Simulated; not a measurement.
**Atomic calculation for V⁵⁺**

- system: the V⁵⁺ ion in the configuration [He] 2s2 2p5 3s2 3p6 3d1 (high spin).
- method: scalar-relativistic Kohn-Sham, PBEsol, spin-polarised, spherical densities, finite nucleus (the in-house radial solver)

**Input file**
```
Z 23
configuration [He] 2s2 2p5 3s2 3p6 3d1
relativity scalar-relativistic
functional pbe_sol,pbe_sol
spin polarised
nucleus finite rms 3.6002 fm
c 137.035999084
```

Energies in input and log are in hartree, lengths in bohr (the nuclear radius in fm).

**Output**
```
1s      1   1.0000        -202.23697900
2s      1   1.0000         -26.49945411
2p      1   3.0000         -23.03697691
3s      1   1.0000          -5.55892270
3p      1   3.0000          -4.56068951
3d      1   1.0000          -2.99555399
1s      2   1.0000        -202.11075624
2s      2   1.0000         -26.26653464
2p      2   2.0000         -22.77503625
3s      2   1.0000          -5.48643662
3p      2   3.0000          -4.48728226
3d      2   0.0000          -2.92243015
Etot -922.7895695395048
Ekin 931.5501566048828
Encl -2136.2213634283953
Eh 322.21273206410007
Exc -40.33109478009234
err 3.0696235305289297e-09
it 14
```

**Orbitals**

| orbital | occupation | energy (eV) | ⟨r⟩ (bohr) | outer maximum (bohr) |
| --- | --- | --- | --- | --- |
| 1s up | 1 | −5503.1 | 0.06647 | 0.0435 |
| 1s down | 1 | −5499.7 | 0.06644 | 0.0435 |
| 2s up | 1 | −721.087 | 0.3037 | 0.253 |
| 2s down | 1 | −714.749 | 0.3042 | 0.254 |
| 2p up | 3 | −626.868 | 0.2682 | 0.205 |
| 2p down | 2 | −619.740 | 0.2689 | 0.205 |
| 3s up | 1 | −151.266 | 0.8805 | 0.781 |
| 3s down | 1 | −149.294 | 0.8844 | 0.784 |
| 3p up | 3 | −124.103 | 0.9064 | 0.787 |
| 3p down | 3 | −122.105 | 0.9124 | 0.792 |
| 3d up | 1 | −81.513 | 0.9369 | 0.727 |
| 3d down | 0 | −79.523 | 0.9499 | 0.737 |

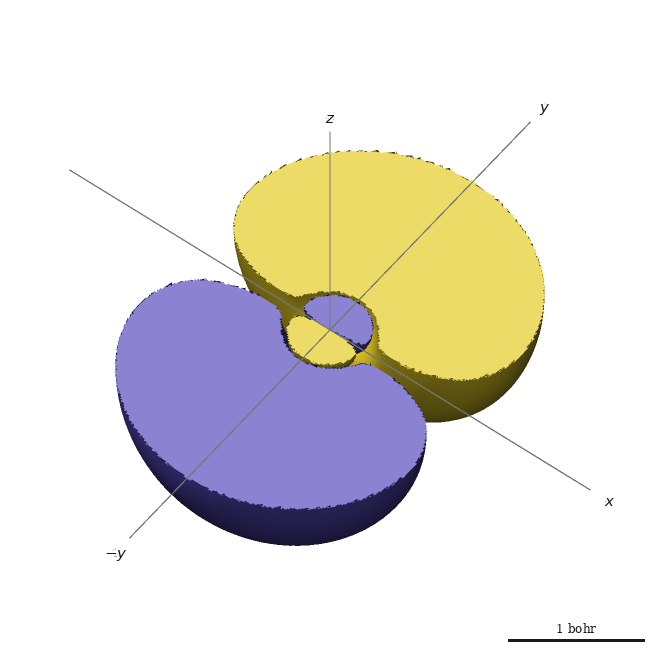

The 3p(y) orbital of up spin. The surface of constant |ψ| that holds about 95 % of the electron is drawn, yellow where ψ is positive and blue where it is negative, with the half in front of the xy plane cut away and the cut face painted. The radial function comes from the spherical calculation and is multiplied by a real spherical harmonic; the overall sign is chosen so that the largest lobe of P(r) is positive; at the scalar-relativistic level it is the large component. It has the nodal plane xz and 1 radial node, at r = 0.337 bohr. The outermost maximum of P² lies at 0.787 bohr, ⟨r⟩ = 0.906 bohr, 90 % of the charge lies within 1.37 bohr, and the eigenvalue is −124.1 eV, with 3 electrons in the shell for this spin.

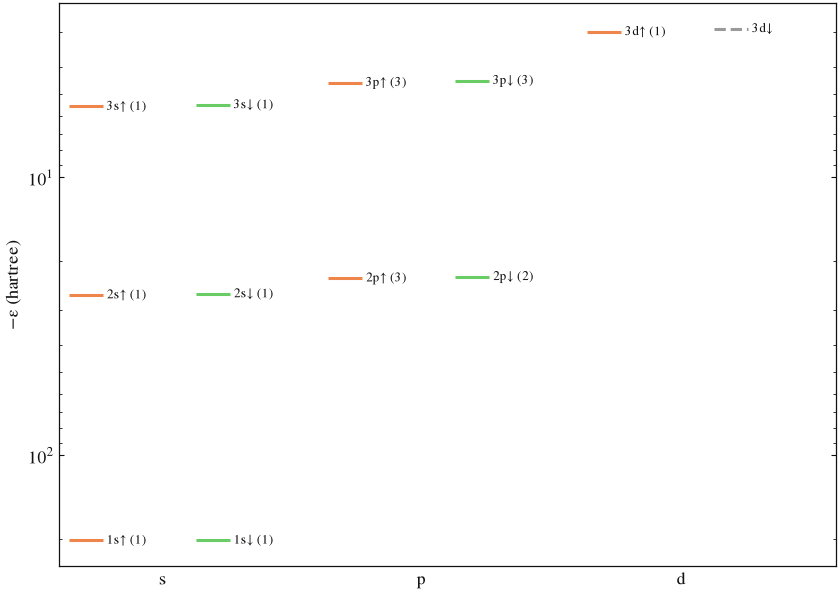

The occupied levels and a few empty ones, on a logarithmic scale of binding energy, are drawn (occupations in brackets, up spins at the left of each column and down spins at the right, empty levels dashed). The highest occupied level is 3d up at −3.00 hartree. The highest 5 occupied levels, from the top down, are 3d up (−3.00 hartree), 3p down (−4.49 hartree), 3p up (−4.56 hartree), 3s down (−5.49 hartree), 3s up (−5.56 hartree). The lowest empty level drawn is 3d down at −2.92 hartree. The largest exchange splitting (down less up) among the shells drawn in both spins is that of 2p, 0.262 hartree. The open 2p shell lies under a filled one.

**Summary**

- outcome: converged
- total energy: −922.789570 hartree
- kinetic energy: 931.550157 hartree
- electron–nucleus energy: −2136.2214 hartree
- Hartree energy: 322.212732 hartree
- exchange–correlation energy: −40.331095 hartree
- radius at density 0.001 e/bohr³: 2.36 bohr
- SCF iterations: 14
- hardware: 1 CPU thread, shared host

Timing: the run behind this needed 0.09 s (wall time) on one thread (processor not recorded).
